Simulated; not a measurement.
# Relaxation around Ge on the Si site in SiO₂

Ge on the Si site in SiO₂, a crystal with space group P3₁21: neutral, in a supercell of 72 atoms. The atoms were relaxed with r²SCAN.

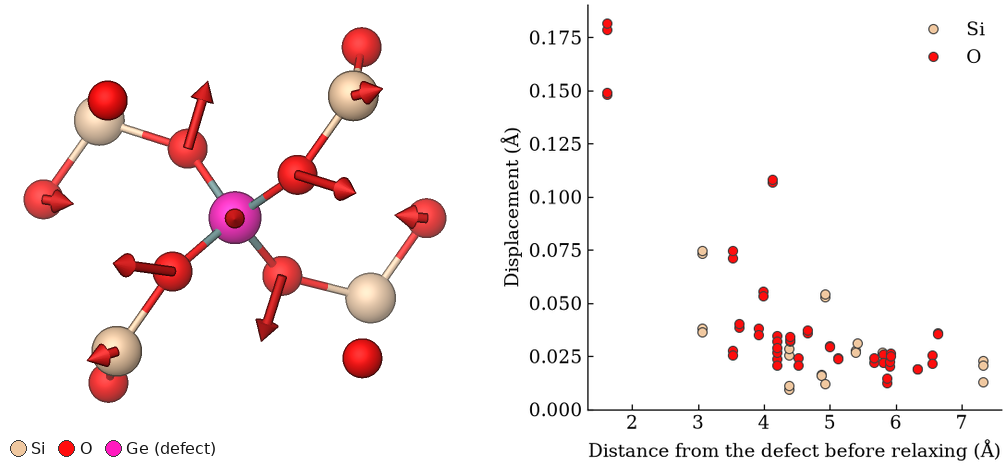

Left: the surroundings of the defect before relaxing, with arrows 8 times as long as the displacements. Right: how far each other atom moves.

The nearest neighbours of the Ge atom are four O. Their distance from it grows from 1.61 to 1.73 Å on average. The largest displacement of another atom is 0.18 Å; beyond 4.9 Å, half the shortest distance between a defect and its periodic image, no atom moves by more than 0.06 Å.

Cost of the run (relaxation of atoms, r2SCAN, Si23GeO48, 72 atoms, k-mesh 1×1×1, cutoff 500 eV): 63 s of wall time on 8 threads of Arm Neoverse V2, shared host.
